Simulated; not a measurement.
# Lattice vibrations of ZnS along high-symmetry lines

ZnS in the cubic space group F4̄3m; a = 5.390 Å. Frequencies computed with r²SCAN from displaced atoms in supercells that cover a 6 × 6 × 6 mesh of wavevectors (a plane-wave cutoff of 500 eV and 6 × 6 × 6 k-points for the unit cell), at the computed lattice constants. Acoustic and optical branches have colours of their own.

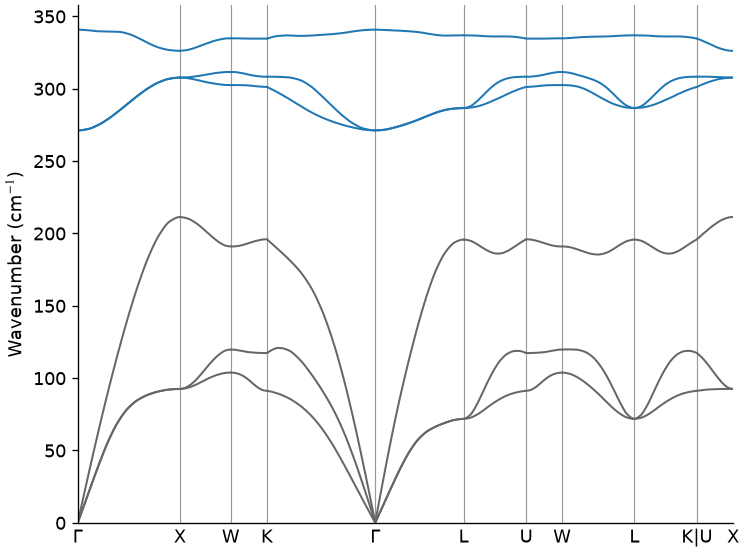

Six branches are drawn, three for each of the two atoms of the primitive cell. Between 211 and 271 cm⁻¹ there are no modes; this gap parts the acoustic from the optical branches on these lines. The slopes of the acoustic branches next to Γ give speeds of sound towards X of 3.2 km/s for the two transverse waves and 5.1 km/s for the longitudinal one. Along Γ–X, for example, the two lowest branches coincide: they are the transverse acoustic pair, which reaches 92.5 cm⁻¹ at X. The LO–TO splitting is included. It puts the highest mode at Γ, approached from X, at 341 cm⁻¹; without it all modes there would lie at 271 cm⁻¹ or below.

The run (finite-displacement phonons and thermal conductivity, r2SCAN, ZnS, 2 atoms in the unit cell, k-mesh 6×6×6, cutoff 500 eV, q-mesh 6×6×6, third-order supercell 3×3×3, dense mesh 19×19×19) took 4.3 min on 1 × NVIDIA GB200 (shared by up to 2 runs) with 18 threads of Arm Neoverse V2, shared host.
